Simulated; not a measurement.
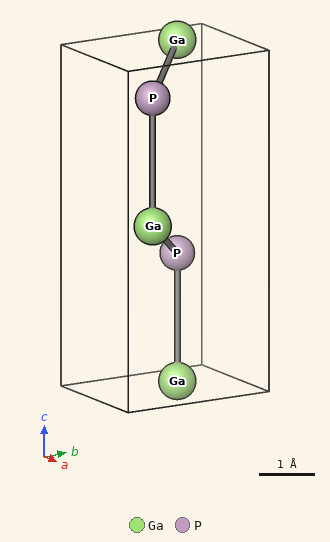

*The input geometry (ball-and-stick view of the cell of the calculation, seen slightly off an axis).*

Near neighbours in the crystal (not all of them lie inside the picture): Ga has 4 P at 2.38 to 2.39 Å; P has 4 Ga at 2.38 to 2.39 Å.

**Single-point calculation of GaP**

- system: GaP (4 atoms in the cell)
- method: DFT, PBE, plane waves, PAW, no spin polarisation

The structure derives from a Materials Project entry.

The input:
```yaml
crystal:
  lattice:
    - [3.91475293, 0.0, 0.0]
    - [-1.957376465, 3.3902754869, 0.0]
    - [0.0, 0.0, 6.3461314236]
  atoms:
    - { symbol: Ga, position: [0.6666666667, 0.3333333333, 0.4993273673] }
    - { symbol: Ga, position: [0.3333333333, 0.6666666667, -0.0006726327] }
    - { symbol: P, position: [0.6666666667, 0.3333333333, 0.8746726327] }
    - { symbol: P, position: [0.3333333333, 0.6666666667, 0.3746726327] }
basis:
  ecutwfc: 420
kpoints:
  mp_grid: { grid: [3, 3, 2] }
  band_path:
    path:
      - [[0.0, 0.0, 0.0], [0.5, 0.0, 0.0], [0.33333333, 0.33333333, 0.0], [0.0, 0.0, 0.0], [0.0, 0.0, 0.5], [0.5, 0.0, 0.5], [0.33333333, 0.33333333, 0.5], [0.0, 0.0, 0.5]]
      - [[0.5, 0.0, 0.5], [0.5, 0.0, 0.0]]
      - [[0.33333333, 0.33333333, 0.5], [0.33333333, 0.33333333, 0.0]]
    npoints: 14
hamiltonian:
  xc: pbe
scf:
  occupations: { method: fixed }
  n_extra_bands: 10
output:
  forces: true
  stress: true
  eigenvalues: true
  populations: true
  dos: { projected: true, de: 0.02, nscf_kmesh: { grid: [5, 5, 3] } }
  bader: true
  write_density: true
  write_potential: true
  elf: true
  volumetric_format: npy
```

Run on 1 thread of Intel Xeon @ 2.90GHz (Ice Lake), 12 GiB of memory available, shared host.

Run as:
```bash
dft run input.yaml --threads 1 --pin off --max-ram 2560MiB --backend cpu --events-out ev --progress --plain --runs-dir out
```

The program's output:
```
scf.n_extra_bands = 10 over 18 filled bands (N_el = 36.0): the run solves 28 bands
Engine: dft, x86_64-unknown-linux-gnu
Pseudopotentials: kind: paw
Pseudopotential: Ga, paw, valence charge 13, recommended cutoff 420 eV (normal), Ga.paw
Pseudopotential: P, paw, valence charge 5, recommended cutoff 420 eV (normal), P.paw
Functional definition: PBE
  parameter kappa = 0.804
  parameter beta = 0.06672455060314922
  exchange = pbe_x(kappa = kappa, mu = beta*pi^2/3)
  correlation = pbe_c(beta = beta)
Crystal: 4 atoms, lattice volume = 84.226 Å³
Basis set: ecut = 420 eV, 1653 PW (Γ), exchange–correlation on 54×54×90 points (8 copies of the dense FFT grid, shifted against one another)
Bands: 28, of which v1, the nominal top of the filled ones, is band 18 counted from 1 (17 counted from 0)
Symmetry: 12 space group operations
Space group: P63mc (ITA 186), of the structure as read, at distance tolerance 4.4e-5 Å
k-points: 6 of 18
Non-local potential: Ga, projectors of the file, l = 0: 2, l = 1: 2, l = 2: 3, l = 3: 1
Non-local potential: P, projectors of the file, l = 0: 2, l = 1: 2, l = 2: 2
PAW form: soft (Blöchl's): semilocal exchange-correlation on the pseudo side does not see the compensation charge
PAW one-centre angular grid: Ga, 590 points (default); XC on 64 Gauss nodes
PAW one-centre angular grid: P, 110 points (default); XC on 64 Gauss nodes
Initial density: superposition of atomic densities (neutral atoms: chi_scale 0, normalization atom), corrected by the library's trained network
Initial wavefunctions: pseudopotential atomic-orbital guess
Functional: x = pbe(κ = 0.804, μ = 0.2195149727645171), c = pbe(β = 0.06672455060314922)
SCF iter   1: F=—  HF=-9078.603246 eV  |F-HF|=—  |Δ(HF+E_count)|=         —  Δρ=3.80e-3  dr2=9.45e-3  ethr=1.77e-3  ⟨swp⟩=5.0  Hψ=661  notcnv=0  defer=44
preconditioner: auto → Resta (q_TF=auto, 2.368 Å⁻¹)  ε∞=3.3  [insulator: Δε(μ)=1.108 eV  Ē_g=16.151 eV  n_scr=22 (ndim 8)  ℏωp=24.3 eV  f_vac=0.029  ε∞_Penn≈3.3]
SCF iter   2: F=—  HF=-9078.599655 eV  |F-HF|=—  |Δ(HF+E_count)|=   3.59e-3  Δρ=1.90e-3  dr2=2.63e-3  ethr=2.63e-5  ⟨swp⟩=2.5  Hψ=332  notcnv=0  defer=47
SCF iter   3: F=—  HF=-9078.599953 eV  |F-HF|=—  |Δ(HF+E_count)|=   2.99e-4  Δρ=1.04e-3  dr2=6.19e-4  ethr=7.30e-6  ⟨swp⟩=2.3  Hψ=271  notcnv=0  defer=47
SCF iter   4: F=—  HF=-9078.599470 eV  |F-HF|=—  |Δ(HF+E_count)|=   4.84e-4  Δρ=2.66e-4  dr2=6.88e-5  ethr=1.72e-6  ⟨swp⟩=2.0  Hψ=273  notcnv=0  defer=44
SCF iter   5: F=—  HF=-9078.599502 eV  |F-HF|=—  |Δ(HF+E_count)|=   3.19e-5  Δρ=7.73e-5  dr2=6.26e-6  ethr=1.91e-7  ⟨swp⟩=2.0  Hψ=268  notcnv=0  defer=39
SCF iter   6: F=—  HF=-9078.599510 eV  |F-HF|=—  |Δ(HF+E_count)|=   8.64e-6  Δρ=1.59e-5  dr2=2.63e-7  ethr=1.74e-8  ⟨swp⟩=2.3  Hψ=257  notcnv=0  defer=39
SCF iter   7: F=-9078.599511 eV  HF=-9078.599511 eV  |F-HF|=6.26e-10  |Δ(HF+E_count)|=   5.82e-7  Δρ=5.30e-6  dr2=1.69e-8  ethr=2.78e-10  ⟨swp⟩=16.7  Hψ=1488  notcnv=0
SCF 1 converged in 7 iterations: F = -9078.599511 eV  dr2 = 1.69e-8
  greatest PAW one-centre occupation: 0.994 electrons in one spin orbital (limit 2), on the Ga atom at site 0 (counted from 0), in its partial waves of l = 2
```

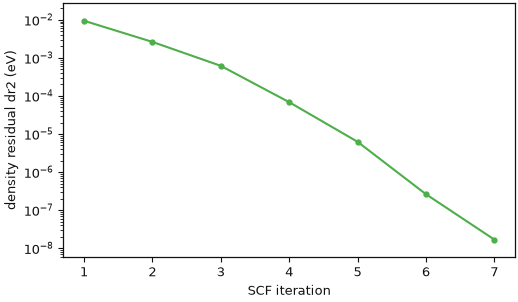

*Convergence of the self-consistent field: density residual dr2 against the SCF iteration.*

The residual falls at every step.

```
NSCF: frozen V_eff on 129 k-points
NSCF: frozen V_eff on 10 k-points
SCF converged after 7 iterations
Free energy (F): -9078.599511 eV
Harris-Foulkes:  -9078.599511 eV  (|F-HF|=6.26e-10)
Internal energy: -9078.599511 eV  (E = F + TS)
E sigma→0 (E₀):  -9078.599511 eV
Fermi energy:    6.727839 eV
--- Per-component energies (eV) ---
  E_band       = -129.715323
  E_kinetic    = 371.579142
  E_local      = -4461.316064  (includes V_loc(G=0)·N_el)
  E_nonlocal   = 918.374642
  E_hartree    = 2059.502846
  E_xc         = -260.410943
  E_vxc        = -236.574214  (∫ρ·V_xc dr)
  E_paw        = -5118.295196  (= ΣΔE_a)
  E_vpaw       = -840.791952  (= ΣTr[D̂ρ^β])
  E_aug_tail   = -0.000213  (compensation charges beyond the density's cutoff)
  E_ewald      = -2588.033725
  E_smearing   = -0.000000  (= −TS)
  E_closure    = -0.000000  (closes the sum)
  Σ components = -9078.599511   (vs F -9078.599511, Δ=0.00e0)
--- Forces (eV/Å), atoms counted from 1 ---
  atom   1  Ga    -0.00000000    -0.00000000    -0.00009690
  atom   2  Ga     0.00000000     0.00000000    -0.00009690
  atom   3  P     -0.00000000    -0.00000000     0.00008928
  atom   4  P      0.00000000     0.00000000     0.00008928
  max |Σ_I F_I| component: 1.52e-5 eV/Å
--- Stress (GPa, compression-positive) ---
        0.005962       0.000000      -0.000000
        0.000000       0.005962       0.000000
       -0.000000       0.000000      -0.001061
  P = ⅓ Tr σ = 0.0036 GPa (0.036 kbar)
--- Band table (eV; the first three rows and the last of 6) ---
  k-point 0: bands = ["-7.9600", "-7.8882", "-7.8718", "-7.8718", "-7.8572", "-7.8572", "-7.8033", "-7.8033", "-7.7858", "-7.7858", "-5.5671", "-3.5543", "0.2169", "5.4841", "5.4841", "6.6344", "6.7278", "6.7278", "7.8008", "8.2902", "10.3064", "10.3064", "10.8633", "12.1720", "12.1720", "14.5335", "14.5335", "14.9504"]
  k-point 1: bands = ["-7.9247", "-7.9247", "-7.8656", "-7.8656", "-7.8656", "-7.8656", "-7.7936", "-7.7936", "-7.7936", "-7.7936", "-4.8131", "-4.8131", "2.8799", "2.8799", "6.0239", "6.0239", "6.0239", "6.0239", "8.6000", "8.6000", "11.0704", "11.0704", "11.0704", "11.0704", "12.8580", "12.8580", "16.0507", "16.0507"]
  k-point 2: bands = ["-7.9738", "-7.9299", "-7.8683", "-7.8582", "-7.8389", "-7.8331", "-7.8135", "-7.7988", "-7.7929", "-7.7781", "-4.4551", "-2.8121", "0.2679", "2.4194", "2.6448", "4.3341", "5.1857", "5.8428", "8.4303", "9.6706", "10.8802", "11.3556", "11.8121", "13.6772", "14.2251", "15.0120", "15.2996", "15.4991"]
  k-point 5: bands = ["-7.9581", "-7.9581", "-7.8473", "-7.8473", "-7.8437", "-7.8437", "-7.7965", "-7.7965", "-7.7949", "-7.7949", "-2.9566", "-2.9566", "0.1945", "0.1945", "2.9894", "2.9894", "5.1404", "5.1404", "9.2392", "9.2392", "11.6649", "11.6649", "12.8020", "12.8020", "14.6120", "14.6120", "14.6324", "14.6324"]
--- Löwdin populations: 4 sites ---
  site symbol       q [e]
     0     Ga     12.9115
     1     Ga     12.9115
     2      P      5.0393
     3      P      5.0393
  spilling = 0.002734 (of n_electrons = 36.000000)
--- Bader charges: 4 sites ---
  site symbol  charge [e]  shift [e]
     0     Ga      0.8813     0.0012
     1     Ga      0.8813     0.0012
     2      P     -0.8813     0.0012
     3      P     -0.8813     0.0012
  estimated error of the sums over rays = 4.2e-4 e
```

File bader_charges.tsv:
```
# site	symbol	x_ang	y_ang	z_ang	partial_charge_e	electrons	volume_ang3	relative_density_drop	shared_charge_e	partial_wave_shift_e
# quadrature_error_electrons = 4.2e-4
0	Ga	1.9574	1.1301	3.1688	0.88129	30.11871	15.57	-	0.88129	0.00115
1	Ga	0.0000	2.2602	-0.0043	0.88130	30.11870	15.57	-	0.88130	0.00115
2	P	1.9574	1.1301	5.5508	-0.88128	15.88128	26.55	-	-0.88128	0.00115
3	P	0.0000	2.2602	2.3777	-0.88130	15.88130	26.55	-	-0.88130	0.00115
```

Key numbers:

| quantity | value |
| --- | --- |
| outcome | converged |
| space group (tolerance 0.01 Å) | P6₃mc (186) |
| electrons treated | 36 |
| free energy | −9078.5995 eV |
| Fermi energy | 6.728 eV |
| gap on the k-point mesh | 1.07 eV |
| gap on the band path | 1.07 eV |
| pressure | 0.00 GPa |
| largest force (length of the vector) | under 0.001 eV/Å |
| wall time | 50 s |
| peak memory | 0.43 GiB |

These settings are looser than, or depart from, a standard set-up, so the numbers are not reference values for this system.
